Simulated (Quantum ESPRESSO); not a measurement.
# Angle-resolved view of the (100) face of hcp Be (16-atom slab), part 3 of 5

Aim: the bands that angle-resolved photoemission would see on the (100) face of hcp Be (16-atom slab), and the vacuum level.

Quantum ESPRESSO 7.5; DFT, PBEsol, plane waves, ultrasoft GBRV pseudopotentials, scalar-relativistic.

So far. Step 2 (The crystal that the slab is cut from): The run ends at a pressure of -4.15 GPa.

## 4. Self-consistent run

The self-consistent run comes first.

scf.in reads:

```
&control
  calculation = 'scf'
  prefix = 'pes'
  outdir = './tmp'
  pseudo_dir = './pp'
  tprnfor = .true.
/
&system
  ibrav = 0
  nat = 16
  ntyp = 1
  ecutwfc = 40.0
  ecutrho = 200.0
  occupations = 'smearing'
  nbnd = 45
  smearing = 'fd'
  degauss = 0.00367
/
&electrons
  conv_thr = 9.6e-08
  mixing_beta = 0.3
  electron_maxstep = 120
  mixing_mode = 'local-TF'
/
ATOMIC_SPECIES
Be 9.0122 be_pbesol_v1.4.uspp.F.UPF
CELL_PARAMETERS angstrom
 2.285299930 0.000000000 0.000000000
 0.000000000 3.584200420 0.000000000
 0.000000000 0.000000000 28.513602660
ATOMIC_POSITIONS crystal
Be 0.500000000 0.250000000 0.746611180
Be 1.000000000 0.750000000 0.729560140
Be 1.000000000 0.250000000 0.680661190
Be 0.500000000 0.750000000 0.661460220
Be 0.500000000 0.250000000 0.613451060
Be 1.000000000 0.750000000 0.592546600
Be 1.000000000 0.250000000 0.546273300
Be 0.500000000 0.750000000 0.523136650
Be 0.500000000 0.250000000 0.476863350
Be 1.000000000 0.750000000 0.453726700
Be 1.000000000 0.250000000 0.407453400
Be 0.500000000 0.750000000 0.386548940
Be 0.500000000 0.250000000 0.338539780
Be 1.000000000 0.750000000 0.319338810
Be 1.000000000 0.250000000 0.270439860
Be 0.500000000 0.750000000 0.253388820
K_POINTS automatic
16 10 1 0 0 0
```

Command:

```sh
$ OMP_NUM_THREADS=1 mpirun -n 4 pw.x -nk 4 -in scf.in > scf.out
```

The log of the run:

```text
[banner, memory and clock lines left out]
Program PWSCF v.7.5 starts

          URL

     Message from routine setup:
     using ibrav=0 with symmetry is DISCOURAGED, use correct ibrav instead

     G-vector sticks info

     bravais-lattice index     =            0
     lattice parameter (alat)  =       4.3186  a.u.
     unit-cell volume          =    1576.1015 (a.u.)^3
     number of atoms/cell      =           16
     number of atomic types    =            1
     number of electrons       =        64.00
     number of Kohn-Sham states=           45
     kinetic-energy cutoff     =      40.0000  Ry
     charge density cutoff     =     200.0000  Ry
     scf convergence threshold =      9.6E-08
     mixing beta               =       0.3000
     number of iterations used =            8  local-TF  mixing
     Exchange-correlation= SLA  PW   PSX  PSC
                           (   1   4  10   8   0   0   0)

     celldm(1)=   4.318591  celldm(2)=   0.000000  celldm(3)=   0.000000
     celldm(4)=   0.000000  celldm(5)=   0.000000  celldm(6)=   0.000000

     crystal axes: (cart. coord. in units of alat)
               a(1) = (   1.000000   0.000000   0.000000 )
               a(2) = (   0.000000   1.568372   0.000000 )
               a(3) = (   0.000000   0.000000  12.476963 )

     reciprocal axes: (cart. coord. in units 2 pi/alat)
               b(1) = (  1.000000  0.000000  0.000000 )
               b(2) = (  0.000000  0.637604  0.000000 )
               b(3) = (  0.000000  0.000000  0.080148 )

     PseudoPot. # 1 for Be read from file:
     ./pp/be_pbesol_v1.4.uspp.F.UPF
     Pseudo is Ultrasoft, Zval =  4.0
     Generated by new atomic code, or converted to UPF format
     Using radial grid of  769 points,  6 beta functions with:
                l(1) =   0
                l(2) =   0
                l(3) =   0
                l(4) =   1
                l(5) =   1
                l(6) =   2
     Q(r) pseudized with 10 coefficients,  rinner =    1.000   1.000   1.000
                                                       1.000   1.000

     atomic species   valence    mass     pseudopotential
     Be                4.00     9.01220     Be( 1.00)

      8 Sym. Ops., with inversion, found ( 4 have fractional translation)

   Cartesian axes

     site n.     atom                  positions (alat units)
         1        Be     tau(   1) = (   0.5000000   0.3920930   9.3154401  )
         2        Be     tau(   2) = (   1.0000000   1.1762790   9.1026949  )
         3        Be     tau(   3) = (   1.0000000   0.3920930   8.4925845  )
         4        Be     tau(   4) = (   0.5000000   1.1762790   8.2530147  )
         5        Be     tau(   5) = (   0.5000000   0.3920930   7.6540062  )
         6        Be     tau(   6) = (   1.0000000   1.1762790   7.3931820  )
         7        Be     tau(   7) = (   1.0000000   0.3920930   6.8158317  )
         8        Be     tau(   8) = (   0.5000000   1.1762790   6.5271566  )
         9        Be     tau(   9) = (   0.5000000   0.3920930   5.9498064  )
        10        Be     tau(  10) = (   1.0000000   1.1762790   5.6611312  )
        11        Be     tau(  11) = (   1.0000000   0.3920930   5.0837810  )
        12        Be     tau(  12) = (   0.5000000   1.1762790   4.8229568  )
        13        Be     tau(  13) = (   0.5000000   0.3920930   4.2239483  )
        14        Be     tau(  14) = (   1.0000000   1.1762790   3.9843785  )
        15        Be     tau(  15) = (   1.0000000   0.3920930   3.3742681  )
        16        Be     tau(  16) = (   0.5000000   1.1762790   3.1615229  )

     number of k points=    54  Fermi-Dirac smearing, width (Ry)=  0.0037
                       cart. coord. in units 2pi/alat
        k(    1) = (   0.0000000   0.0000000   0.0000000), wk =   0.0125000
        k(    2) = (   0.0000000   0.0637604   0.0000000), wk =   0.0250000
        k(    3) = (   0.0000000   0.1275208   0.0000000), wk =   0.0250000
        k(    4) = (   0.0000000   0.1912812   0.0000000), wk =   0.0250000
        k(    5) = (   0.0000000   0.2550415   0.0000000), wk =   0.0250000
        k(    6) = (   0.0000000  -0.3188019   0.0000000), wk =   0.0125000
        k(    7) = (   0.0625000   0.0000000   0.0000000), wk =   0.0250000
        k(    8) = (   0.0625000   0.0637604   0.0000000), wk =   0.0500000
        k(    9) = (   0.0625000   0.1275208   0.0000000), wk =   0.0500000
        k(   10) = (   0.0625000   0.1912812   0.0000000), wk =   0.0500000
        k(   11) = (   0.0625000   0.2550415   0.0000000), wk =   0.0500000
        k(   12) = (   0.0625000  -0.3188019   0.0000000), wk =   0.0250000
        k(   13) = (   0.1250000   0.0000000   0.0000000), wk =   0.0250000
        k(   14) = (   0.1250000   0.0637604   0.0000000), wk =   0.0500000
        k(   15) = (   0.1250000   0.1275208   0.0000000), wk =   0.0500000
        k(   16) = (   0.1250000   0.1912812   0.0000000), wk =   0.0500000
[...]
k(   47) = (   0.4375000   0.2550415   0.0000000), wk =   0.0500000
        k(   48) = (   0.4375000  -0.3188019   0.0000000), wk =   0.0250000
        k(   49) = (  -0.5000000   0.0000000   0.0000000), wk =   0.0125000
        k(   50) = (  -0.5000000   0.0637604   0.0000000), wk =   0.0250000
        k(   51) = (  -0.5000000   0.1275208   0.0000000), wk =   0.0250000
        k(   52) = (  -0.5000000   0.1912812   0.0000000), wk =   0.0250000
        k(   53) = (  -0.5000000   0.2550415   0.0000000), wk =   0.0250000
        k(   54) = (  -0.5000000  -0.3188019   0.0000000), wk =   0.0125000

     Dense  grid:    75291 G-vectors     FFT dimensions: (  20,  32, 243)

     Smooth grid:    53943 G-vectors     FFT dimensions: (  18,  30, 225)

     Initial potential from superposition of free atoms

     starting charge      63.9974, renormalised to      64.0000

     negative rho (up, down):  1.020E-04 0.000E+00
     Starting wfcs are   80 randomized atomic wfcs

     per-process dynamical memory:   144.6 Mb

     Self-consistent Calculation

     iteration #  1     ecut=    40.00 Ry     beta= 0.30
     Davidson diagonalization with overlap
     ethr =  1.00E-02,  avg # of iterations =  2.1

     negative rho (up, down):  2.753E-07 0.000E+00

     total energy              =    -449.51990236 Ry
     estimated scf accuracy    <       0.77778446 Ry

     iteration #  2     ecut=    40.00 Ry     beta= 0.30
     Davidson diagonalization with overlap
     ethr =  1.22E-03,  avg # of iterations =  1.0

     total energy              =    -449.37244633 Ry
     estimated scf accuracy    <       0.61711188 Ry

[...]
-1.4633  -1.2553  -0.9717  -0.5331   0.3557   1.0036   1.5344   2.6442
     2.8789   3.6598   3.7416   3.8321   4.0748   4.1121   4.2904   5.6951
     6.3724   6.4567   7.1916   7.8637   8.5198

          k = 0.0000 0.0638 0.0000 (  6733 PWs)   bands (ev):

   -96.4162 -96.4068 -96.3907 -96.3905 -96.3532 -96.3532 -96.3300 -96.3290
   -96.2356 -96.2356 -96.2207 -96.2206 -96.2028 -96.2028 -95.7610 -95.7610
    -8.4279  -8.0861  -7.5033  -6.7664  -5.8048  -4.6829  -3.3846  -2.1589
    -1.7779  -1.4015  -1.0849  -0.9028  -0.2580   0.7295   0.9922   1.6942
     3.4059   3.6885   4.4309   4.5701   4.5946   4.8130   4.8432   5.5014
     6.6039   6.7417   7.4396   8.1073   8.1979

          k = 0.0000 0.1275 0.0000 (  6750 PWs)   bands (ev):

   -96.4152 -96.4072 -96.3906 -96.3904 -96.3532 -96.3531 -96.3303 -96.3294
   -96.2354 -96.2353 -96.2196 -96.2196 -96.2042 -96.2042 -95.7611 -95.7611
    -8.1706  -7.8290  -7.2455  -6.5091  -5.5487  -4.4311  -3.2239  -3.1512
    -2.8599  -2.2300  -1.4652  -1.1974  -0.6780  -0.4679   0.5440   0.6878
     3.1658   3.3921   5.1487   5.4494   6.0977   6.2510   6.3371   6.4659
     6.9021   7.1007   7.5376   8.0086   8.4635

          k = 0.0000 0.1913 0.0000 (  6778 PWs)   bands (ev):

   -96.4139 -96.4080 -96.3903 -96.3902 -96.3531 -96.3531 -96.3306 -96.3299
[...]
8.2283   8.2353   8.3694   8.4360   9.1781

          k = 0.0000 0.2550 0.0000 (  6816 PWs)   bands (ev):

[...]
8.9717   9.2827   9.4790  10.3078  10.5641

          k = 0.0000-0.3188 0.0000 (  6818 PWs)   bands (ev):

[...]
9.3522   9.3522  10.1084  10.1084  10.3052

          k = 0.0625 0.0000 0.0000 (  6713 PWs)   bands (ev):

[...]
6.4505   6.5180   7.2554   7.9004   8.4851

          k = 0.0625 0.0638 0.0000 (  6721 PWs)   bands (ev):

[...]
6.6962   6.8146   7.5095   8.1454   8.2362

          k = 0.0625 0.1275 0.0000 (  6755 PWs)   bands (ev):

[...]
6.9659   7.2000   7.6215   8.0926   8.5005

          k = 0.0625 0.1913 0.0000 (  6779 PWs)   bands (ev):

[...]
8.2702   8.3292   8.4103   8.4909   9.2496

          k = 0.0625 0.2550 0.0000 (  6807 PWs)   bands (ev):

[...]
9.0434   9.3738   9.5668  10.3850  10.6701

          k = 0.0625-0.3188 0.0000 (  6812 PWs)   bands (ev):

[...]
9.4473   9.4473  10.2023  10.2023  10.3991

          k = 0.1250 0.0000 0.0000 (  6739 PWs)   bands (ev):

[...]
6.6149   6.6474   7.3704   7.7566   7.8685

          k = 0.1250 0.0638 0.0000 (  6741 PWs)   bands (ev):

[...]
6.9445   6.9788   7.6338   8.1736   8.2152

          k = 0.1250 0.1275 0.0000 (  6735 PWs)   bands (ev):

[...]
7.1360   7.4890   7.8539   8.3281   8.5164

          k = 0.1250 0.1913 0.0000 (  6766 PWs)   bands (ev):

[...]
8.4738   8.4939   8.6198   8.6199   9.3752

          k = 0.1250 0.2550 0.0000 (  6783 PWs)   bands (ev):

[...]
k = 0.1250-0.3188 0.0000 (  6808 PWs)   bands (ev):

[...]
k = 0.1875 0.0000 0.0000 (  6747 PWs)   bands (ev):

[...]
k = 0.1875-0.3188 0.0000 (  6776 PWs)   bands (ev):

[...]
k = 0.2500-0.3188 0.0000 (  6706 PWs)   bands (ev):

[...]
k = 0.3125-0.3188 0.0000 (  6680 PWs)   bands (ev):

[...]
k = 0.3750 0.1275 0.0000 (  6698 PWs)   bands (ev):

[...]
k = 0.3750 0.1913 0.0000 (  6701 PWs)   bands (ev):

[...]
k = 0.3750 0.2550 0.0000 (  6702 PWs)   bands (ev):

[...]
k = 0.3750-0.3188 0.0000 (  6682 PWs)   bands (ev):

[...]
k = 0.4375 0.0000 0.0000 (  6726 PWs)   bands (ev):

[...]
k = 0.4375 0.0638 0.0000 (  6713 PWs)   bands (ev):

[...]
k = 0.4375 0.1275 0.0000 (  6702 PWs)   bands (ev):

[...]
k = 0.4375 0.1913 0.0000 (  6714 PWs)   bands (ev):

[...]
k = 0.4375 0.2550 0.0000 (  6706 PWs)   bands (ev):

[...]
5.6711   6.0971   6.3929   6.4623   7.0889

          k = 0.4375-0.3188 0.0000 (  6704 PWs)   bands (ev):

[...]
6.0507   6.0508   6.3889   6.3893   7.1385

          k =-0.5000 0.0000 0.0000 (  6704 PWs)   bands (ev):

[...]
6.2582   6.6427   6.8762   8.1331   8.3048

          k =-0.5000 0.0638 0.0000 (  6710 PWs)   bands (ev):

[...]
6.1042   7.0550   7.1452   7.3299   7.7481

          k =-0.5000 0.1275 0.0000 (  6698 PWs)   bands (ev):

[...]
6.1421   6.6200   6.7727   6.8258   7.5988

          k =-0.5000 0.1913 0.0000 (  6720 PWs)   bands (ev):

[...]
6.3064   6.3566   6.4801   6.7446   6.9023

          k =-0.5000 0.2550 0.0000 (  6698 PWs)   bands (ev):

[...]
-1.9489  -1.9440  -1.7791  -1.7526  -1.4966  -1.4073  -1.2771  -0.7403
    -0.6430  -0.5840  -0.4696  -0.4555  -0.1490  -0.1485   0.3260   0.3275
     4.3637   4.4380   4.4453   4.4818   5.0099   5.0754   5.1125   5.1442
     5.7068   5.7656   6.3171   6.4751   7.1220

          k =-0.5000-0.3188 0.0000 (  6724 PWs)   bands (ev):

   -96.4034 -96.4034 -96.3840 -96.3840 -96.3465 -96.3465 -96.3242 -96.3242
   -96.2276 -96.2276 -96.2081 -96.2081 -96.2049 -96.2049 -95.7549 -95.7549
    -1.2812  -1.2812  -1.2790  -1.2790  -1.1924  -1.1924  -1.1603  -1.1603
    -1.0723  -1.0723  -1.0218  -1.0218  -0.2802  -0.2802   0.0577   0.0577
     4.3751   4.3751   4.3951   4.3951   5.0428   5.0428   5.0818   5.0818
     5.7184   5.7184   5.7966   5.7966   7.4335

     the Fermi energy is     2.5928 ev

!    total energy              =    -449.43132304 Ry
     estimated scf accuracy    <       0.00000003 Ry
     smearing contrib. (-TS)   =      -0.00117574 Ry
     internal energy E=F+TS    =    -449.43014730 Ry

     The total energy is F=E-TS. E is the sum of the following terms:
     one-electron contribution =   -3526.02680392 Ry
     hartree contribution      =    1698.82044211 Ry
     xc contribution           =     -79.23863370 Ry
     ewald contribution        =    1457.01484821 Ry

     convergence has been achieved in  14 iterations

     Forces acting on atoms (cartesian axes, Ry/au):

     atom    1 type  1   force =     0.00000000    0.00000000   -0.00117697
     atom    2 type  1   force =     0.00000000    0.00000000   -0.00023492
     atom    3 type  1   force =     0.00000000    0.00000000   -0.00013432
     atom    4 type  1   force =     0.00000000    0.00000000    0.00021115
     atom    5 type  1   force =     0.00000000    0.00000000    0.00074412
     atom    6 type  1   force =     0.00000000    0.00000000    0.00091393
     atom    7 type  1   force =     0.00000000    0.00000000   -0.00636720
     atom    8 type  1   force =     0.00000000    0.00000000   -0.00094893
     atom    9 type  1   force =     0.00000000    0.00000000    0.00094893
     atom   10 type  1   force =     0.00000000    0.00000000    0.00636720
     atom   11 type  1   force =     0.00000000    0.00000000   -0.00091393
     atom   12 type  1   force =     0.00000000    0.00000000   -0.00074412
     atom   13 type  1   force =     0.00000000    0.00000000   -0.00021115
     atom   14 type  1   force =     0.00000000    0.00000000    0.00013432
     atom   15 type  1   force =     0.00000000    0.00000000    0.00023492
     atom   16 type  1   force =     0.00000000    0.00000000    0.00117697

     Total force =     0.009416     Total SCF correction =     0.000161

     XML data file, charge density, pseudopotentials, collected wavefunctions

                                        0.00s GPU  (    1256 calls)
```

Elapsed: 2.5 min, on 4 MPI ranks of Arm Neoverse V1, shared host; 9.9 min of CPU time.

This step gave:

| Property | Result |
| --- | --- |
| free energy | -6114.8247 eV |
| Fermi energy | 2.593 eV |

## 5. Planar potential and vacuum level

pp.x writes the bare plus Hartree potential and average.x takes its planar mean, whose flat part in the vacuum is the vacuum level.

pp.in reads:

```
&inputpp
  prefix = 'pes'
  outdir = './tmp'
  filplot = 'v.dat'
  plot_num = 11
/
```

average.in reads:

```
1
v.dat
1.0
400
3
3.779
```

Command:

```sh
$ OMP_NUM_THREADS=1 pp.x -in pp.in > pp.out
$ OMP_NUM_THREADS=1 average.x < average.in > average.out
```

The log of the run:

```text
[banner, memory and clock lines left out]
Program POST-PROC v.7.5 starts

          URL

     ./tmp/pes.save/

     IMPORTANT: XC functional enforced from input :
     Exchange-correlation= PBESOL
                           (   1   4  10   8   0   0   0)
     Any further DFT definition will be discarded
     Please, verify this is what you really want

     G-vector sticks info

     negative rho (up, down):  1.011E-04 0.000E+00

     Calling punch_plot, plot_num =  11
     Writing data to file  v.dat
     Message from routine chdens:
     namelist plot not found or invalid, exiting
```

The job ended after 1.4 s (1 MPI rank).

This step gave:

| Quantity | Value |
| --- | --- |
| work function, upper face | 4.571 eV |
| work function, lower face | 4.571 eV |

The planar mean, electrostatic potential oscillates, so the rows of the table below give means over windows of 1.92 Å about each position, cut where the curve ends. Its maxima inside the range that stand out by 2 % of the span (Å: eV): 8.4: -2.57, 10.3: -2.86, 12.3: -3.28, 14.3: -3.23, 16.3: -3.28, 18.2: -2.86, 20.1: -2.57. Its minima: 7.5: -8.64, 9.4: -8.92, 11.3: -8.85, 13.3: -8.57, 15.3: -8.57, 17.2: -8.85, 19.1: -8.92, 21.0: -8.64.

From the Fermi level. Table of planar mean, electrostatic potential by z; means over each step:

| z (Å) | planar mean, electrostatic potential (eV) |
| --- | --- |
| 0.96 | 4.57 |
| 2.88 | 4.57 |
| 4.80 | 4.46 |
| 6.72 | -2.17 |
| 8.64 | -5.68 |
| 10.56 | -5.74 |
| 12.48 | -5.76 |
| 14.40 | -5.64 |
| 16.32 | -5.79 |
| 18.24 | -5.74 |
| 20.16 | -5.65 |
| 22.08 | -0.306 |
| 24.00 | 4.52 |
| 25.92 | 4.57 |
| 27.84 | 4.57 |

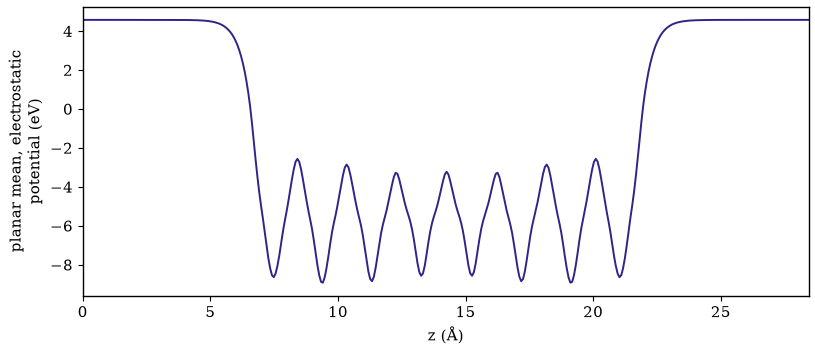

Planar mean, electrostatic potential against z.

[end of part 3 of 5]

[Logs are printed without paths, hosts, clocks, repeated set-up lines and the standing remarks that a program may print on its own settings, such as how far it seeks lower states.]

[Hosts, paths, dates, database ids (printed as entryN), source tags and the programs' standing remarks are cut or masked in the printed files.]

[Maps of the electrostatic potential energy from the unnamed code leave out the sawtooth potential of an applied field or a dipole correction, so their vacuum need not be flat; work functions include it.]
